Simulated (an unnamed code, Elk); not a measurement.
**Energy-loss spectra of In2S (model structure) at finite momentum**

What would EELS show for In2S (model structure) at finite q? The cell was made here by substitution or stacking, whether or not such a phase is known. It was built so: All Tl replaced by In in the P-3m1 structure of Tl2S. The cell is first relaxed with the unnamed code.

Main program and level: Elk 11.2.3 (patched build); DFT, PBE, all-electron APW+lo, Dirac cores, scalar-relativistic bands, linear-response TDDFT with the ALDA kernel, finite momentum transfer.

## (1) Starting point

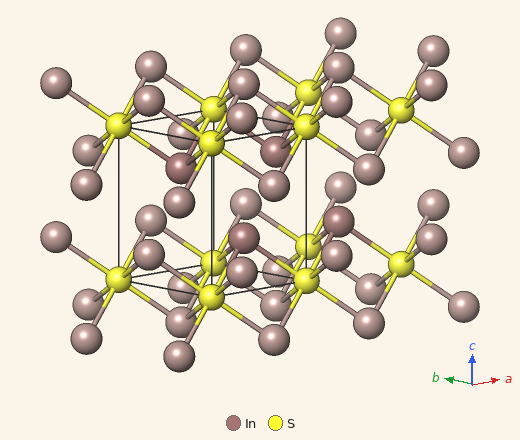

Start, viewed from a free direction; indium brown, sulfur yellow. 2×1×1 cells are drawn. Some periodic images of atoms are drawn too.

## (2) Relaxation

The structure was built or cut out here, so it is relaxed before any spectrum is computed.

This step: DFT, PBE, plane-wave PAW, default files, scalar-relativistic, relaxation (unnamed code).

Input file input.yaml:

```yaml
crystal:
  lattice:
    - [3.99463291, 0.0, 0.0]
    - [-1.99731646, 3.45945358, 0.0]
    - [0.0, 0.0, 5.98044219]
  atoms:
    - { symbol: In, position: [0.66666667, 0.33333333, 0.2742] }
    - { symbol: In, position: [0.33333333, 0.66666667, 0.7258] }
    - { symbol: S, position: [0.0, 0.0, 0.0] }
kpoints:
  mp_grid: { grid: [7, 7, 4] }
scf:
  occupations: { method: fermi_dirac, width: 0.05 }
hamiltonian:
  xc: pbe
output:
  forces: true
  stress: true
relax:
  f_tol: 0.02
  max_steps: 50
  cell: {}
```

Launch:

```bash
$ dft run input.yaml --threads 2 --pin off --max-ram 5120MiB --backend cpu --events-out ev --progress --plain --runs-dir out
```

Numbers of over 12 decimals in the logs are rounded to 6 here.

The program printed:

```text
Engine: dft, aarch64-unknown-linux-gnu
Pseudopotentials: kind: paw
Pseudopotential: In, paw, valence charge 13, recommended cutoff 420 eV (normal), In.paw
Pseudopotential: S, paw, valence charge 6, recommended cutoff 420 eV (normal), S.paw
Functional definition: PBE
  parameter kappa = 0.804
  parameter beta = 0.066725
  exchange = pbe_x(kappa = kappa, mu = beta*pi^2/3)
[...]
cell:  # Å, volume = 81.2328 Å³
    - [4.072529, 2.943043442680157e-9, 4.459224666821484e-18]
    - [-2.036264, 3.526913, -4.459224663100465e-18]
    - [6.675991496513994e-18, -3.8543854747547795e-18, 5.655519]
  atoms:
    - { symbol: In, position: [0.666667, 0.333333, 0.291871] }
    - { symbol: In, position: [0.333333, 0.666667, 0.708129] }
    - { symbol: S, position: [0, 0, 1.9337739260345095e-19] }
[key lines of the parts left out:]
SCF converged after 6 iterations
Free energy (F): -12098.652791 eV
Fermi energy:    8.115150 eV
P = ⅓ Tr σ = -0.0091 GPa (-0.091 kbar)
```

It took 7.2 s on 2 threads of Arm Neoverse V2, shared host; peak memory 0.36 GiB.

Step by step:

```csv
step,energy less that of the first step (eV),largest force component (eV/Å),pressure (GPa),volume (Å³)
1,0.0000,0.3841,1.12,82.65
2,-0.0264,0.2132,-0.74,81.88
3,-0.0411,0.0242,-0.27,81.95
4,-0.0470,0.0101,-0.02,81.32
5,-0.0474,0.0023,0.00,81.23
6*,-0.0472,0.0024,-0.01,81.23
```

Relaxation steps marked * repeat the geometry before them on a plane-wave basis chosen anew for their cell, so energy and pressure can jump there.

The run keeps the 12 symmetry operations that it works with, so distortions that break them were not tested.

```csv
"conventional cell, symmetrised",before,after,change
a (Å),3.995,4.073,+2.0 %
b (Å),3.995,4.073,+2.0 %
c (Å),5.980,5.656,-5.4 %
volume (Å³/atom),27.55,27.08,-1.7 %
```

The atoms that moved most (Å, as changes of fractional coordinates times the final cell):

```csv
atom,dx,dy,dz,length
In2,0.000,0.000,-0.100,0.100
In1,0.000,0.000,0.100,0.100
```

The relaxed structure:

```xyz
3
Lattice="4.0725 0.0000 0.0000 -2.0363 3.5269 0.0000 0.0000 0.0000 5.6555" Properties=species:S:1:pos:R:3 pbc="T T T"
In    2.0363    1.1756    1.6507
In    0.0000    2.3513    4.0048
S     0.0000    0.0000    0.0000
```

The relaxation ends with a largest force component of 0.0024 eV/Å and a pressure of -0.01 GPa.

## (3) Ground state

The self-consistent density comes first; it also tells whether there is a gap, which decides the occupations and the need for a Drude term.

This step: DFT, PBE, all-electron APW+lo, Dirac cores, scalar-relativistic bands, ground state (Elk 11.2.3 (patched build)).

Input file elk.in:

```
tasks
  0
  120

xctype
  20

nempty
  10

lorbcnd
  .true.

rgkmax
  7.0

swidth
  0.0018375

maxscl
  100

epsengy
  1e-05

sppath
  './'

avec
  7.6959642375 0.0000000055 0.0000000000
  -3.8479821237 6.6649005336 0.0000000000
  0.0000000000 0.0000000000 10.6873825760

atoms
  2
  'In.in'
  2
  0.6666666667 0.3333333333 0.2918708287   0.000 0.000 0.000
  0.3333333333 0.6666666667 0.7081291713   0.000 0.000 0.000
  'S.in'
  1
  1.0000000000 0.0000000000 0.0000000000   0.000 0.000 0.000

ngridk
  6 6 4

vkloff
  0.0500 0.1500 0.2500
```

Launch:

```bash
$ OMP_NUM_THREADS=2 elk
```

The program printed:

```text
┌─────────────────────────┐
│ Elk code version 11.2.3 │
└─────────────────────────┘

All units are atomic (Hartree, Bohr, etc.)

┌─────────────────────────────────────────────────┐
│ Ground-state run starting from atomic densities │
└─────────────────────────────────────────────────┘

Lattice vectors :
   7.695964238      0.5500000000E-08   0.000000000
  -3.847982124       6.664900534       0.000000000
   0.000000000       0.000000000       10.68738258

Reciprocal lattice vectors :
  0.8164260008      0.4713637721      -0.000000000
[...]
muffin-tins (core leakage)
  species : 1 (In)
[...]
atom 2                    :    47.23459114     (  0.1276291017E-03)
  species : 2 (S)
   atom 1                    :    14.44336302     (  0.6928657368E-04)
 total in muffin-tins        :    108.9125453
 total calculated charge     :    113.9992141
 total charge                :    114.0000000
 error                       :   0.7859134545E-03

┌──────────────────────────────┐
│ Self-consistent loop stopped │
└──────────────────────────────┘

Warning : core states of species 1 leak from the muffin-tin :   0.1276291017E-03

Wrote STATE.OUT
[key lines of the parts left out:]
total energy                :     -12165.737864753
```

Numbers from this step:

| Item | Value |
| --- | --- |
| total energy | -12166 Ha |
| Fermi energy | 4.775 eV |
| DOS at the Fermi level | 0.7545 states/eV/cell |

There are states at the Fermi level within the smearing, so the occupations stay smeared.

## (4) Loss at finite momentum

At finite momentum transfer the loss function −Im 1/ε shows plasmons and single-particle transitions.

This step: DFT, PBE, all-electron APW+lo, Dirac cores, scalar-relativistic bands, linear-response TDDFT with the ALDA kernel, finite momentum transfer (Elk 11.2.3 (patched build)).

elk.in: that of step 3 with these lines changed.

```diff
@@ -1,4 +1,12 @@
 tasks
-  0
-  120
+  320
+
+fxctype
+  3
+
+gmaxrf
+  2
+
+vecql
+  0.0000000000 0.0000000000 0.2500000000
 
@@ -17,9 +25,7 @@
 swidth
-  0.0018375
+  0.0110248
 
-maxscl
-  100
-
-epsengy
-  1e-05
+wplot
+  400 100 0
+  0.0 1.10248
```

Launch:

```bash
$ OMP_NUM_THREADS=2 elk
```

The program printed:

```text
┌─────────────────────────────────┐
│ Elk code version 11.2.3 started │
└─────────────────────────────────┘

Info(readinput): the functional depends on the density's gradient
 muffin-tin radial points multiplied by    2.00000
 (not where nrmtscf is given)

┌────────────────────┐
│ Current task : 320 │
└────────────────────┘

Info(tddftlr):
 Dielectric tensor written to EPSILON_TDDFT.OUT
 Inverse written to EPSINV_TDDFT.OUT
 q-vector (lattice coordinates) :
   0.000000000       0.000000000      0.2500000000
 q-vector length :   0.1469767097

┌──────────────────┐
│ Elk code stopped │
└──────────────────┘
```

Read-outs, printed or worked out from the files:

| Property | Result |
| --- | --- |
| centre of weight of the strongest loss peak in the window | 12.37 eV |

The loss function −Im 1/ε(q,E), q = 0.28 Å⁻¹ has structure finer than the step of the table below, so its rows give means over 1 eV, whole bins alone (the curve runs from 0.075 to 23.8 eV). Peaks (eV: height): 12.4: 1.92, 18.0: 1.03.

|q| = 0.28 Å⁻¹. The momentum lies along (0.00, 0.00, 1.00); shown as far as the bands summed reach, 24 eV; sum at mesh points, not converged in k. Loss function −Im 1/ε(q,E), q = 0.28 Å⁻¹ against energy loss; means over each step:

| energy loss (eV) | loss function −Im 1/ε(q,E), q = 0.28 Å⁻¹ |
| --- | --- |
| 1 | 0.0218 |
| 2 | 0.0443 |
| 3 | 0.0642 |
| 4 | 0.0972 |
| 5 | 0.159 |
| 6 | 0.212 |
| 7 | 0.333 |
| 8 | 0.393 |
| 9 | 0.544 |
| 10 | 0.877 |
| 11 | 1.32 |
| 12 | 1.77 |
| 13 | 1.73 |
| 14 | 1.19 |
| 15 | 0.774 |
| 16 | 0.754 |
| 17 | 0.851 |
| 18 | 0.980 |
| 19 | 0.788 |
| 20 | 0.803 |
| 21 | 0.938 |
| 22 | 0.782 |
| 23 | 0.602 |

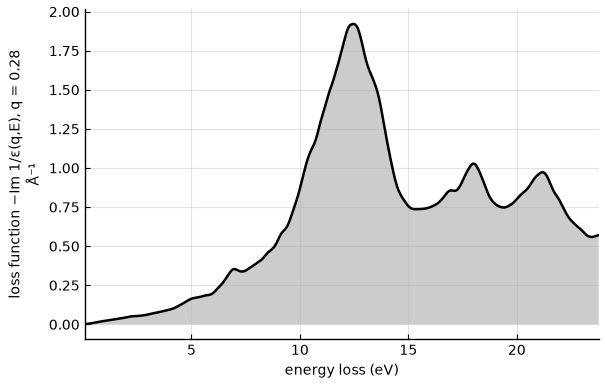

Loss function −Im 1/ε(q,E), q = 0.28 Å⁻¹, plotted against energy loss.

## (5) Loss at larger momentum

This step: DFT, PBE, all-electron APW+lo, Dirac cores, scalar-relativistic bands, RPA, finite momentum transfer (Elk 11.2.3 (patched build)).

elk.in: that of step 4 with these lines changed.

```diff
@@ -4,3 +4,3 @@
 fxctype
-  3
+  1
 
@@ -10,3 +10,3 @@
 vecql
-  0.0000000000 0.0000000000 0.2500000000
+  1.5000000000 0.0000000000 0.0000000000
 
@@ -29,3 +29,3 @@
   400 100 0
-  0.0 1.10248
+  0.0 1.46997
```

Launch:

```bash
$ OMP_NUM_THREADS=2 elk
```

The program printed:

```text
┌─────────────────────────────────┐
│ Elk code version 11.2.3 started │
└─────────────────────────────────┘

Info(readinput): the functional depends on the density's gradient
 muffin-tin radial points multiplied by    2.00000
 (not where nrmtscf is given)

┌────────────────────┐
│ Current task : 320 │
└────────────────────┘

Info(tddftlr):
 Dielectric tensor written to EPSILON_TDDFT.OUT
 Inverse written to EPSINV_TDDFT.OUT
 q-vector (lattice coordinates) :
   1.500000000       0.000000000       0.000000000
 q-vector length :    1.414091315

┌──────────────────┐
│ Elk code stopped │
└──────────────────┘
```

|q| = 2.67 Å⁻¹. The momentum lies along (0.87, 0.50, 0.00); shown as far as the bands summed reach, 24 eV; sum at mesh points, not converged in k. The loss function −Im 1/ε(q,E), q = 2.67 Å⁻¹ by energy loss; read off at these points:

| energy loss (eV) | loss function −Im 1/ε(q,E), q = 2.67 Å⁻¹ |
| --- | --- |
| 1.0 | 0.00656 |
| 2.0 | 0.0117 |
| 3.0 | 0.0166 |
| 4.0 | 0.0285 |
| 5.0 | 0.0328 |
| 6.0 | 0.0384 |
| 7.0 | 0.0490 |
| 8.0 | 0.0602 |
| 9.0 | 0.0624 |
| 10.0 | 0.0643 |
| 11.0 | 0.0688 |
| 12.0 | 0.0756 |
| 13.0 | 0.0736 |
| 14.0 | 0.0818 |
| 15.0 | 0.109 |
| 16.0 | 0.133 |
| 17.0 | 0.137 |
| 18.0 | 0.149 |
| 19.0 | 0.168 |
| 20.0 | 0.178 |
| 21.0 | 0.185 |
| 21.6 | 0.191 |
| 22.0 | 0.179 |
| 23.0 | 0.179 |

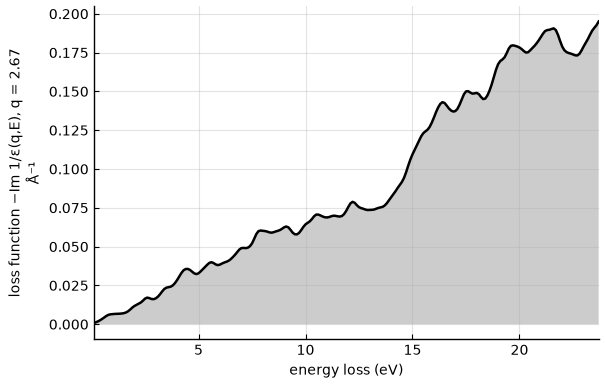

Loss function −Im 1/ε(q,E), q = 2.67 Å⁻¹, plotted against energy loss.

The loss function −Im 1/ε(q,E), q = 2.67 Å⁻¹ has its highest peak at 21.6 eV.

## (6) Summary of results

| Item | Value |
| --- | --- |
| centre of weight of the strongest loss peak in the window (loss at finite momentum, q = 0.28 per Å) | 12.4 eV |

At q = 0.28 Å⁻¹ the loss function has distinct maxima near 12.5 eV, 18.0 eV and 21.2 eV. Heights and fine structure depend on the k-mesh and the broadening typed. The window ends at 24 eV, and stronger loss can lie above it. Besides steps told in other documents, this task had 2 runs with a known fault of program or setting; those not told in a step above aren't shown.

[Machine, clock and banner lines and Python warnings are left out of the logs.]

[Logs are printed without paths, hosts, clocks, repeated set-up lines and the standing remarks that a program may print on its own settings, such as how far it seeks lower states.]

[Hosts, paths, dates, database ids (printed as entryN), source tags and the programs' standing remarks are cut or masked in the printed files.]
